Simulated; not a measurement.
# Si₂P (doublet): wB97M-V, B2PLYP, RPA-PBE over vertical spin and charge gaps and displaced geometries, cc-pVDZ

How well do these functionals follow the top wave-function level for Si₂P (doublet) over vertical spin and charge gaps and displaced geometries?

Method: cc-pVDZ, all electrons in the functionals, frozen cores in the correlation of double hybrids and RPA; program: unnamed code, Gaussian basis.

Plan: wB97M-V, B2PLYP, RPA-PBE, at charge 0, doublet; charge 0, quartet; charge 1, singlet; charge 1, triplet; displaced geometry v1; displaced geometry v2.

31 further runs of the same task are left out: 8 for a known fault of the program, 9 that didn't finish, 14 set aside as unsound or not needed. Runs told in other sessions of the task aren't counted.

## Step 1: The geometry

The geometry is a PBE0/def2-TZVP stationary point (not a proven minimum).

3 atoms, charge 0, spin multiplicity 2.

Atoms are counted from 1 here; the program's logs count them from 0.

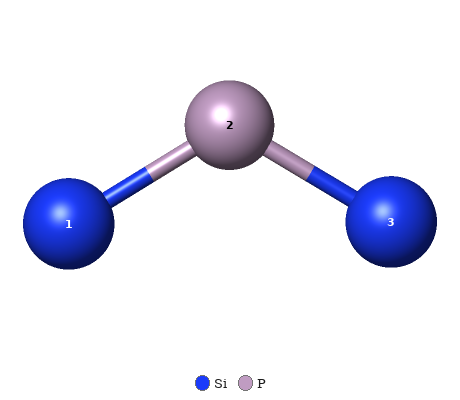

The structure; silicon blue, phosphorus pink; atoms are numbered from 1 in the order of the file.

No dispersion term is added; wB97M-V holds VV10 nonlocal correlation.

The geometry shown and the zero of energy belong to the point charge 0, doublet. The yardstick, UCCSD(T), and other wave-function levels (R restricted, U unrestricted, valence and pair active spaces) come from earlier runs.

## Step 2: wB97M-V, charge 0, doublet

in.yaml reads:

```yaml
crystal:
  periodic: [false, false, false]
  atoms:
    - {symbol: Si, position_ang: [0.000000, -0.386578, 1.794001]}
    - {symbol: P, position_ang: [0.000000, 0.701061, 0.000000]}
    - {symbol: Si, position_ang: [0.000000, -0.386578, -1.794001]}
basis:
  gaussian: {orbitals: cc-pVDZ}
magnetization: {spin_polarized: true, initial_magnetization: 1}
hamiltonian: {xc: {name: wB97M-V}}
output: {orbitals: {seedname: orbitals}}
```

On the command line:

```bash
dft run in.yaml --threads 1 --pin off --events-out ev --progress --plain --max-ram 2393MiB
```

Standard output, shortened:

```text
Functional definition: wB97M-V
  name "wB97M-V"
  cite "Mardirossian & Head-Gordon, J. Chem. Phys. 144, 214110 (2016) doi:10.1063/1.4952647"
  cite "Becke, J. Chem. Phys. 107, 8554 (1997) doi:10.1063/1.475007"
  cite "Vydrov & Van Voorhis, J. Chem. Phys. 133, 244103 (2010) doi:10.1063/1.3521275"
  # Of w^i u^j: cxij and so on, Table III.
[...]
  gx(w, u) = 1 - cx + cx01*u + cx10*w
  gss(w, u) = css00 + css04*u^4 + css10*w + css20*w^2 + css43*w^4*u^3
  gos(w, u) = cos00 + cos10*w + (cos20 + cos21*u)*w^2 + (cos60 + cos61*u)*w^6
[...]
      + integral(e_c_pw_mod_opposite_spin*gos(b97_w_opposite, b97_u_opposite)) + vv10(b, c)
562 factors; integrals over basis functions are off by at most 9.1e-4 eV
178 factors; integrals over basis functions are off by at most 1.3e-5 eV
[...]
mean field -25039.72038643 eV, -920.1927516694 hartree, gradient 1.4e-5 eV, S^2 0.791636; 4 other end points of the search recorded, 0 dependent functions left out
reference -25039.72041867 eV, -920.1927528539 hartree; 22, 21 occupied and 32, 33 virtual orbitals, 562 factors
Total energy: -25039.72041867 eV, -920.1927528539 hartree
```

Run time: 6 s. Hardware: 1 thread of AMD EPYC 9R45, shared host; peak memory 0.26 GiB.

From the report: ⟨S²⟩ of the determinant 0.792 (pure doublet: 0.75).

## Step 3: wB97M-V, charge 0, quartet

Changes to in.yaml since step 2:

```diff
@@ -8,3 +8,3 @@
   gaussian: {orbitals: cc-pVDZ}
-magnetization: {spin_polarized: true, initial_magnetization: 1}
+magnetization: {spin_polarized: true, initial_magnetization: 3}
 hamiltonian: {xc: {name: wB97M-V}}
```

The command is unchanged.

Standard output, shortened:

```text
Functional definition: wB97M-V
  name "wB97M-V"
  cite "Mardirossian & Head-Gordon, J. Chem. Phys. 144, 214110 (2016) doi:10.1063/1.4952647"
  cite "Becke, J. Chem. Phys. 107, 8554 (1997) doi:10.1063/1.475007"
  cite "Vydrov & Van Voorhis, J. Chem. Phys. 133, 244103 (2010) doi:10.1063/1.3521275"
  # Of w^i u^j: cxij and so on, Table III.
[...]
  gx(w, u) = 1 - cx + cx01*u + cx10*w
  gss(w, u) = css00 + css04*u^4 + css10*w + css20*w^2 + css43*w^4*u^3
  gos(w, u) = cos00 + cos10*w + (cos20 + cos21*u)*w^2 + (cos60 + cos61*u)*w^6
[...]
      + integral(e_c_pw_mod_opposite_spin*gos(b97_w_opposite, b97_u_opposite)) + vv10(b, c)
562 factors; integrals over basis functions are off by at most 9.1e-4 eV
178 factors; integrals over basis functions are off by at most 1.3e-5 eV
[...]
mean field -25037.22832136 eV, -920.1011699670 hartree, gradient 2.2e-5 eV, S^2 3.799844; 8 other end points of the search recorded, 0 dependent functions left out
reference -25037.22835286 eV, -920.1011711248 hartree; 23, 20 occupied and 31, 34 virtual orbitals, 562 factors
Total energy: -25037.22835286 eV, -920.1011711248 hartree
```

Run time: 18 s. Hardware: 1 thread of AMD EPYC 9R45, shared host; peak memory 0.26 GiB.

From the report: ⟨S²⟩ of the determinant 3.800 (pure quartet: 3.75).

From charge 0, doublet: +240.4 kJ/mol.

## Step 4: wB97M-V, charge 1, singlet

Changes to in.yaml since step 3:

```diff
@@ -8,4 +8,4 @@
   gaussian: {orbitals: cc-pVDZ}
-magnetization: {spin_polarized: true, initial_magnetization: 3}
+total_charge: 1
 hamiltonian: {xc: {name: wB97M-V}}
-output: {orbitals: {seedname: orbitals}}
+output: {forces: true, orbitals: {seedname: orbitals}}
```

Same command.

Standard output, shortened:

```text
Functional definition: wB97M-V
  name "wB97M-V"
  cite "Mardirossian & Head-Gordon, J. Chem. Phys. 144, 214110 (2016) doi:10.1063/1.4952647"
  cite "Becke, J. Chem. Phys. 107, 8554 (1997) doi:10.1063/1.475007"
  cite "Vydrov & Van Voorhis, J. Chem. Phys. 133, 244103 (2010) doi:10.1063/1.3521275"
  # Of w^i u^j: cxij and so on, Table III.
[...]
  gx(w, u) = 1 - cx + cx01*u + cx10*w
  gss(w, u) = css00 + css04*u^4 + css10*w + css20*w^2 + css43*w^4*u^3
  gos(w, u) = cos00 + cos10*w + (cos20 + cos21*u)*w^2 + (cos60 + cos61*u)*w^6
[...]
      + integral(e_c_pw_mod_opposite_spin*gos(b97_w_opposite, b97_u_opposite)) + vv10(b, c)
562 factors; integrals over basis functions are off by at most 9.1e-4 eV
178 factors; integrals over basis functions are off by at most 1.3e-5 eV
[...]
mean field -25033.07349328 eV, -919.9484828513 hartree, gradient 3.8e-5 eV, S^2 0.000000; 0 other end points of the search recorded, 0 dependent functions left out
[...]
reference -25033.07352765 eV, -919.9484841145 hartree; 21, 21 occupied and 33, 33 virtual orbitals, 562 factors
Total energy: -25033.07352765 eV, -919.9484841145 hartree
Atom 0 at     0.000000    -0.386578     1.794001 Å, force     0.000000    -0.291672     0.041827 eV/Å
Atom 1 at     0.000000     0.701061     0.000000 Å, force    -0.000000     0.583343    -0.000000 eV/Å
Atom 2 at     0.000000    -0.386578    -1.794001 Å, force    -0.000000    -0.291672    -0.041827 eV/Å
Dipole moment:    -0.000000    -0.405015    -0.000000 e Å
```

Wall time 3 s (1 thread of AMD EPYC 9R45, shared host).

From charge 0, doublet: +641.3 kJ/mol.

## Step 5: wB97M-V, charge 1, triplet

Changes to in.yaml since step 4:

```diff
@@ -9,2 +9,3 @@
 total_charge: 1
+magnetization: {spin_polarized: true, initial_magnetization: 2}
 hamiltonian: {xc: {name: wB97M-V}}
```

Same command.

Standard output, shortened:

```text
Functional definition: wB97M-V
  name "wB97M-V"
  cite "Mardirossian & Head-Gordon, J. Chem. Phys. 144, 214110 (2016) doi:10.1063/1.4952647"
  cite "Becke, J. Chem. Phys. 107, 8554 (1997) doi:10.1063/1.475007"
  cite "Vydrov & Van Voorhis, J. Chem. Phys. 133, 244103 (2010) doi:10.1063/1.3521275"
  # Of w^i u^j: cxij and so on, Table III.
[...]
  gx(w, u) = 1 - cx + cx01*u + cx10*w
  gss(w, u) = css00 + css04*u^4 + css10*w + css20*w^2 + css43*w^4*u^3
  gos(w, u) = cos00 + cos10*w + (cos20 + cos21*u)*w^2 + (cos60 + cos61*u)*w^6
[...]
      + integral(e_c_pw_mod_opposite_spin*gos(b97_w_opposite, b97_u_opposite)) + vv10(b, c)
562 factors; integrals over basis functions are off by at most 9.1e-4 eV
178 factors; integrals over basis functions are off by at most 1.3e-5 eV
[...]
mean field -25030.67612688 eV, -919.8603812613 hartree, gradient 7.6e-7 eV, S^2 2.002916; 6 other end points of the search recorded, 0 dependent functions left out
[...]
reference -25030.67616046 eV, -919.8603824951 hartree; 22, 20 occupied and 32, 34 virtual orbitals, 562 factors
Total energy: -25030.67616046 eV, -919.8603824951 hartree
Atom 0 at     0.000000    -0.386578     1.794001 Å, force     0.000000    -1.013232     2.064096 eV/Å
Atom 1 at     0.000000     0.701061     0.000000 Å, force     0.000000     2.026463    -0.000000 eV/Å
Atom 2 at     0.000000    -0.386578    -1.794001 Å, force    -0.000000    -1.013232    -2.064096 eV/Å
Dipole moment:    -0.000000    -0.174872    -0.000000 e Å
```

It took 23 s on 1 thread of AMD EPYC 9R45, shared host; peak memory 0.27 GiB.

From the report: ⟨S²⟩ of the determinant 2.003 (pure triplet: 2.00).

From charge 0, doublet: +872.6 kJ/mol.

## Step 6: wB97M-V, displaced geometry v1

in.yaml reads:

```yaml
crystal:
  periodic: [false, false, false]
  atoms:
    - {symbol: Si, position_ang: [-0.014893, -0.394753, 1.815293]}
    - {symbol: P, position_ang: [-0.015727, 0.676743, 0.010139]}
    - {symbol: Si, position_ang: [0.032237, -0.351586, -1.826475]}
basis:
  gaussian: {orbitals: cc-pVDZ}
magnetization: {spin_polarized: true, initial_magnetization: 1}
hamiltonian: {xc: {name: wB97M-V}}
output: {forces: true, orbitals: {seedname: orbitals}}
```

The command is unchanged.

Standard output, shortened:

```text
Functional definition: wB97M-V
  name "wB97M-V"
  cite "Mardirossian & Head-Gordon, J. Chem. Phys. 144, 214110 (2016) doi:10.1063/1.4952647"
  cite "Becke, J. Chem. Phys. 107, 8554 (1997) doi:10.1063/1.475007"
  cite "Vydrov & Van Voorhis, J. Chem. Phys. 133, 244103 (2010) doi:10.1063/1.3521275"
  # Of w^i u^j: cxij and so on, Table III.
[...]
  gx(w, u) = 1 - cx + cx01*u + cx10*w
  gss(w, u) = css00 + css04*u^4 + css10*w + css20*w^2 + css43*w^4*u^3
  gos(w, u) = cos00 + cos10*w + (cos20 + cos21*u)*w^2 + (cos60 + cos61*u)*w^6
[...]
      + integral(e_c_pw_mod_opposite_spin*gos(b97_w_opposite, b97_u_opposite)) + vv10(b, c)
562 factors; integrals over basis functions are off by at most 9.0e-4 eV
178 factors; integrals over basis functions are off by at most 1.3e-5 eV
[...]
mean field -25039.71919154 eV, -920.1927077579 hartree, gradient 1.1e-5 eV, S^2 0.792918; 4 other end points of the search recorded, 0 dependent functions left out
[...]
reference -25039.71922391 eV, -920.1927089475 hartree; 22, 21 occupied and 32, 33 virtual orbitals, 562 factors
Total energy: -25039.71922391 eV, -920.1927089475 hartree
Atom 0 at    -0.014893    -0.394753     1.815293 Å, force     0.001068    -0.102277     0.097512 eV/Å
Atom 1 at    -0.015727     0.676743     0.010139 Å, force    -0.003418     0.174744    -0.046019 eV/Å
Atom 2 at     0.032237    -0.351586    -1.826475 Å, force     0.002350    -0.072467    -0.051493 eV/Å
Dipole moment:     0.003390    -0.145821    -0.002310 e Å
```

It took 8 s on 1 thread of AMD EPYC 9R45, shared host; peak memory 0.26 GiB.

From the report: ⟨S²⟩ of the determinant 0.793 (pure doublet: 0.75).

From charge 0, doublet: +0.1 kJ/mol.

## Step 7: wB97M-V, displaced geometry v2

in.yaml reads:

```yaml
crystal:
  periodic: [false, false, false]
  atoms:
    - {symbol: Si, position_ang: [0.087044, -0.381804, 1.788780]}
    - {symbol: P, position_ang: [-0.077830, 0.714209, 0.006373]}
    - {symbol: Si, position_ang: [-0.001210, -0.405854, -1.795808]}
basis:
  gaussian: {orbitals: cc-pVDZ}
magnetization: {spin_polarized: true, initial_magnetization: 1}
hamiltonian: {xc: {name: wB97M-V}}
output: {forces: true, orbitals: {seedname: orbitals}}
```

Same command.

Standard output, shortened:

```text
Functional definition: wB97M-V
  name "wB97M-V"
  cite "Mardirossian & Head-Gordon, J. Chem. Phys. 144, 214110 (2016) doi:10.1063/1.4952647"
  cite "Becke, J. Chem. Phys. 107, 8554 (1997) doi:10.1063/1.475007"
  cite "Vydrov & Van Voorhis, J. Chem. Phys. 133, 244103 (2010) doi:10.1063/1.3521275"
  # Of w^i u^j: cxij and so on, Table III.
[...]
  gx(w, u) = 1 - cx + cx01*u + cx10*w
  gss(w, u) = css00 + css04*u^4 + css10*w + css20*w^2 + css43*w^4*u^3
  gos(w, u) = cos00 + cos10*w + (cos20 + cos21*u)*w^2 + (cos60 + cos61*u)*w^6
[...]
      + integral(e_c_pw_mod_opposite_spin*gos(b97_w_opposite, b97_u_opposite)) + vv10(b, c)
562 factors; integrals over basis functions are off by at most 9.2e-4 eV
178 factors; integrals over basis functions are off by at most 6.3e-6 eV
[...]
mean field -25039.72262513 eV, -920.1928339400 hartree, gradient 1.5e-5 eV, S^2 0.793479; 4 other end points of the search recorded, 0 dependent functions left out
[...]
reference -25039.72265736 eV, -920.1928351244 hartree; 22, 21 occupied and 32, 33 virtual orbitals, 562 factors
Total energy: -25039.72265736 eV, -920.1928351244 hartree
Atom 0 at     0.087044    -0.381804     1.788780 Å, force     0.008265    -0.059569     0.069437 eV/Å
Atom 1 at    -0.077830     0.714209     0.006373 Å, force    -0.005932     0.015507    -0.167184 eV/Å
Atom 2 at    -0.001210    -0.405854    -1.795808 Å, force    -0.002333     0.044063     0.097747 eV/Å
Dipole moment:     0.016314    -0.149568    -0.000730 e Å
```

It took 7.5 s on 1 thread of AMD EPYC 9R45, shared host; peak memory 0.26 GiB.

From the report: ⟨S²⟩ of the determinant 0.793 (pure doublet: 0.75).

From charge 0, doublet: -0.2 kJ/mol.

## Step 8: B2PLYP, charge 0, doublet

in.yaml reads:

```yaml
crystal:
  periodic: [false, false, false]
  atoms:
    - {symbol: Si, position_ang: [0.000000, -0.386578, 1.794001]}
    - {symbol: P, position_ang: [0.000000, 0.701061, 0.000000]}
    - {symbol: Si, position_ang: [0.000000, -0.386578, -1.794001]}
basis:
  gaussian: {orbitals: cc-pVDZ}
magnetization: {spin_polarized: true, initial_magnetization: 1}
hamiltonian: {xc: {name: B2PLYP}}
correlation: {electrons: outside_noble_gas}
```

Launched as before.

Standard output, shortened:

```text
Functional definition: B2PLYP
  name "B2PLYP"
  cite "Grimme, J. Chem. Phys. 124, 034108 (2006) doi:10.1063/1.2148954"
  cite "Becke, Phys. Rev. A 38, 3098 (1988) doi:10.1103/PhysRevA.38.3098"
  cite "Lee, Yang & Parr, Phys. Rev. B 37, 785 (1988) doi:10.1103/PhysRevB.37.785"
[...]
562 factors; integrals over basis functions are off by at most 9.1e-4 eV
[...]
mean field -25028.35544117 eV, -919.7750976344 hartree, gradient 5.0e-6 eV, S^2 0.853036; 6 other end points of the search recorded, 0 dependent functions left out
15 core orbitals not correlated: weight in the atoms' cores, before any rotation towards them, 1.000 or more for the frozen orbitals, at most 0.000 for the correlated occupied ones
reference -25028.35557423 eV, -919.7751025242 hartree; 7, 6 occupied and 32, 33 virtual orbitals, 562 factors
second order -9.15798744 eV of doubles, -0.00000000 eV of singles
Total energy: -25030.82823084 eV, -919.8659709785 hartree
```

Wall time 2.8 s (1 thread of AMD EPYC 9R45, shared host).

From the report: ⟨S²⟩ of the determinant 0.853 (pure doublet: 0.75).

## Step 9: B2PLYP, charge 0, quartet

Changes to in.yaml since step 8:

```diff
@@ -8,3 +8,3 @@
   gaussian: {orbitals: cc-pVDZ}
-magnetization: {spin_polarized: true, initial_magnetization: 1}
+magnetization: {spin_polarized: true, initial_magnetization: 3}
 hamiltonian: {xc: {name: B2PLYP}}
```

Same command.

Standard output, shortened:

```text
Functional definition: B2PLYP
  name "B2PLYP"
  cite "Grimme, J. Chem. Phys. 124, 034108 (2006) doi:10.1063/1.2148954"
  cite "Becke, Phys. Rev. A 38, 3098 (1988) doi:10.1103/PhysRevA.38.3098"
  cite "Lee, Yang & Parr, Phys. Rev. B 37, 785 (1988) doi:10.1103/PhysRevB.37.785"
[...]
562 factors; integrals over basis functions are off by at most 9.1e-4 eV
[...]
mean field -25026.17976791 eV, -919.6951431169 hartree, gradient 4.7e-6 eV, S^2 3.860286; 10 other end points of the search recorded, 0 dependent functions left out
15 core orbitals not correlated: weight in the atoms' cores, before any rotation towards them, 1.000 or more for the frozen orbitals, at most 0.000 for the correlated occupied ones
reference -25026.17989783 eV, -919.6951478913 hartree; 8, 5 occupied and 31, 34 virtual orbitals, 562 factors
second order -8.45900635 eV of doubles, -0.00000000 eV of singles
Total energy: -25028.46382954 eV, -919.7790808337 hartree
```

Run time: 7 s. Hardware: 1 thread of AMD EPYC 9R45, shared host.

From the report: ⟨S²⟩ of the determinant 3.860 (pure quartet: 3.75).

From charge 0, doublet: +228.1 kJ/mol.

## Step 10: B2PLYP, charge 1, singlet

Changes to in.yaml since step 9:

```diff
@@ -8,3 +8,3 @@
   gaussian: {orbitals: cc-pVDZ}
-magnetization: {spin_polarized: true, initial_magnetization: 3}
+total_charge: 1
 hamiltonian: {xc: {name: B2PLYP}}
```

Same command.

Standard output, shortened:

```text
Functional definition: B2PLYP
  name "B2PLYP"
  cite "Grimme, J. Chem. Phys. 124, 034108 (2006) doi:10.1063/1.2148954"
  cite "Becke, Phys. Rev. A 38, 3098 (1988) doi:10.1103/PhysRevA.38.3098"
  cite "Lee, Yang & Parr, Phys. Rev. B 37, 785 (1988) doi:10.1103/PhysRevB.37.785"
[...]
562 factors; integrals over basis functions are off by at most 9.1e-4 eV
[...]
mean field -25021.66314812 eV, -919.5291604008 hartree, gradient 5.3e-6 eV, S^2 0.000000; 0 other end points of the search recorded, 0 dependent functions left out
15 core orbitals not correlated: weight in the atoms' cores, before any rotation towards them, 1.000 or more for the frozen orbitals, at most 0.000 for the correlated occupied ones
reference -25021.66327527 eV, -919.5291650738 hartree; 6, 6 occupied and 33, 33 virtual orbitals, 562 factors
second order -9.25520695 eV of doubles, -0.00000000 eV of singles
Total energy: -25024.16218115 eV, -919.6209981710 hartree
```

Run time: 1.1 s. Hardware: 1 thread of AMD EPYC 9R45, shared host.

From charge 0, doublet: +643.2 kJ/mol.

## Step 11: B2PLYP, charge 1, triplet

Changes to in.yaml since step 10:

```diff
@@ -9,2 +9,3 @@
 total_charge: 1
+magnetization: {spin_polarized: true, initial_magnetization: 2}
 hamiltonian: {xc: {name: B2PLYP}}
```

Same command.

Standard output, shortened:

```text
Functional definition: B2PLYP
  name "B2PLYP"
  cite "Grimme, J. Chem. Phys. 124, 034108 (2006) doi:10.1063/1.2148954"
  cite "Becke, Phys. Rev. A 38, 3098 (1988) doi:10.1103/PhysRevA.38.3098"
  cite "Lee, Yang & Parr, Phys. Rev. B 37, 785 (1988) doi:10.1103/PhysRevB.37.785"
[...]
562 factors; integrals over basis functions are off by at most 9.1e-4 eV
[...]
mean field -25019.65343910 eV, -919.4553049568 hartree, gradient 1.3e-6 eV, S^2 2.011906; 9 other end points of the search recorded, 0 dependent functions left out
15 core orbitals not correlated: weight in the atoms' cores, before any rotation towards them, 1.000 or more for the frozen orbitals, at most 0.000 for the correlated occupied ones
reference -25019.65357404 eV, -919.4553099157 hartree; 7, 5 occupied and 32, 34 virtual orbitals, 562 factors
second order -7.83396696 eV of doubles, -0.00000000 eV of singles
Total energy: -25021.76874512 eV, -919.5330410192 hartree
```

Wall time 7 s (1 thread of AMD EPYC 9R45, shared host).

From the report: ⟨S²⟩ of the determinant 2.012 (pure triplet: 2.00).

From charge 0, doublet: +874.1 kJ/mol.

## Step 12: B2PLYP, displaced geometry v1

in.yaml reads:

```yaml
crystal:
  periodic: [false, false, false]
  atoms:
    - {symbol: Si, position_ang: [-0.014893, -0.394753, 1.815293]}
    - {symbol: P, position_ang: [-0.015727, 0.676743, 0.010139]}
    - {symbol: Si, position_ang: [0.032237, -0.351586, -1.826475]}
basis:
  gaussian: {orbitals: cc-pVDZ}
magnetization: {spin_polarized: true, initial_magnetization: 1}
hamiltonian: {xc: {name: B2PLYP}}
correlation: {electrons: outside_noble_gas}
```

Launched as before.

Standard output, shortened:

```text
Functional definition: B2PLYP
  name "B2PLYP"
  cite "Grimme, J. Chem. Phys. 124, 034108 (2006) doi:10.1063/1.2148954"
  cite "Becke, Phys. Rev. A 38, 3098 (1988) doi:10.1103/PhysRevA.38.3098"
  cite "Lee, Yang & Parr, Phys. Rev. B 37, 785 (1988) doi:10.1103/PhysRevB.37.785"
[...]
562 factors; integrals over basis functions are off by at most 9.0e-4 eV
[...]
mean field -25028.36065457 eV, -919.7752892233 hartree, gradient 7.1e-6 eV, S^2 0.855005; 6 other end points of the search recorded, 0 dependent functions left out
15 core orbitals not correlated: weight in the atoms' cores, before any rotation towards them, 1.000 or more for the frozen orbitals, at most 0.000 for the correlated occupied ones
reference -25028.36078698 eV, -919.7752940891 hartree; 7, 6 occupied and 32, 33 virtual orbitals, 562 factors
second order -9.16742559 eV of doubles, -0.00000000 eV of singles
Total energy: -25030.83599189 eV, -919.8662561918 hartree
```

Run time: 3.2 s. Hardware: 1 thread of AMD EPYC 9R45, shared host.

From the report: ⟨S²⟩ of the determinant 0.855 (pure doublet: 0.75).

From charge 0, doublet: -0.7 kJ/mol.

## Step 13: B2PLYP, displaced geometry v2

in.yaml reads:

```yaml
crystal:
  periodic: [false, false, false]
  atoms:
    - {symbol: Si, position_ang: [0.087044, -0.381804, 1.788780]}
    - {symbol: P, position_ang: [-0.077830, 0.714209, 0.006373]}
    - {symbol: Si, position_ang: [-0.001210, -0.405854, -1.795808]}
basis:
  gaussian: {orbitals: cc-pVDZ}
magnetization: {spin_polarized: true, initial_magnetization: 1}
hamiltonian: {xc: {name: B2PLYP}}
correlation: {electrons: outside_noble_gas}
```

The command is unchanged.

Standard output, shortened:

```text
Functional definition: B2PLYP
  name "B2PLYP"
  cite "Grimme, J. Chem. Phys. 124, 034108 (2006) doi:10.1063/1.2148954"
  cite "Becke, Phys. Rev. A 38, 3098 (1988) doi:10.1103/PhysRevA.38.3098"
  cite "Lee, Yang & Parr, Phys. Rev. B 37, 785 (1988) doi:10.1103/PhysRevB.37.785"
[...]
562 factors; integrals over basis functions are off by at most 9.2e-4 eV
[...]
mean field -25028.36252693 eV, -919.7753580314 hartree, gradient 8.6e-6 eV, S^2 0.858442; 6 other end points of the search recorded, 0 dependent functions left out
15 core orbitals not correlated: weight in the atoms' cores, before any rotation towards them, 1.000 or more for the frozen orbitals, at most 0.000 for the correlated occupied ones
reference -25028.36266044 eV, -919.7753629376 hartree; 7, 6 occupied and 32, 33 virtual orbitals, 562 factors
second order -9.15538078 eV of doubles, -0.00000000 eV of singles
Total energy: -25030.83461325 eV, -919.8662055278 hartree
```

It took 3 s on 1 thread of AMD EPYC 9R45, shared host.

From the report: ⟨S²⟩ of the determinant 0.858 (pure doublet: 0.75).

From charge 0, doublet: -0.6 kJ/mol.

[end of part 1 of 2]
